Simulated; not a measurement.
# Neighbours in BaPdF₄, shell by shell

BaPdF₄ (space group I4/mcm, No. 140), a = 6.154 Å and c = 10.767 Å. Cell and atoms were relaxed with PBEsol.

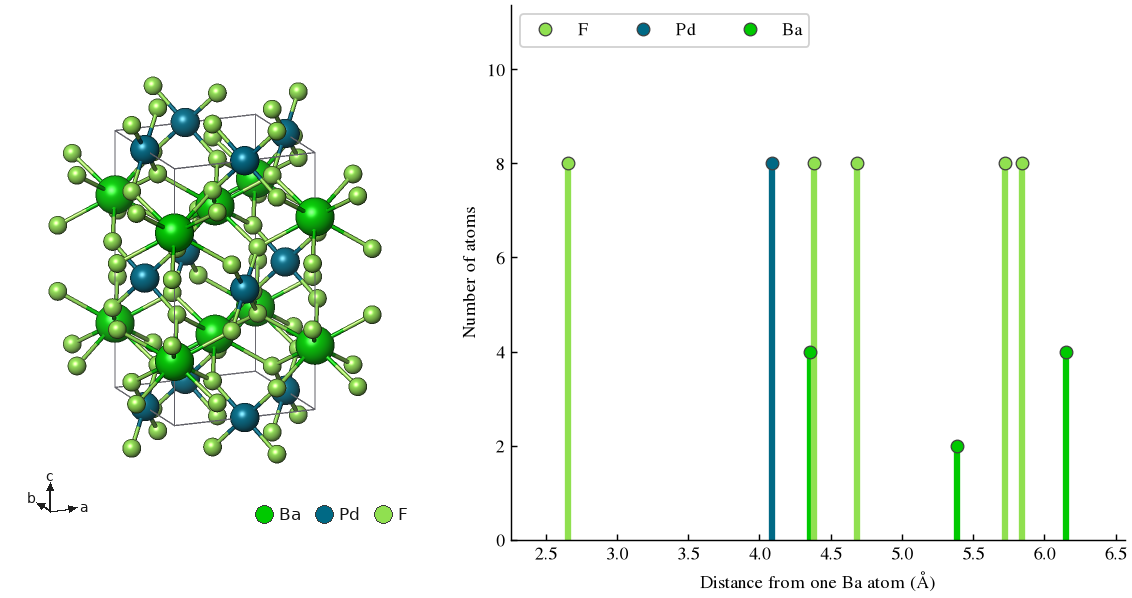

Counting outward from one Ba, the atoms come in shells: 8 F at 2.65 Å, 8 Pd at 4.09 Å, 4 Ba at 4.35 Å and 8 F at 4.39 Å. These are the distances at which a pair distribution function of the crystal peaks. The nearest other Ba atoms lie 4.35 Å away, 1.64 times as far as the first shell.

| distance (Å) | element | atoms |
| --- | --- | --- |
| 2.653 | F | 8 |
| 4.088 | Pd | 8 |
| 4.352 | Ba | 4 |
| 4.385 | F | 8 |
| 4.686 | F | 8 |
| 5.384 | Ba | 2 |
| 5.720 | F | 8 |
| 5.844 | F | 8 |
| 6.154 | Ba | 4 |

Whether BaPdF₄ takes this structure at room conditions isn't tested here.

Run time: 3.1 min on 1 thread of Arm Neoverse V1, shared host (cell relaxation, PBEsol, BaPdF4, 12 atoms, k-mesh 6×6×6, cutoff 420 eV).
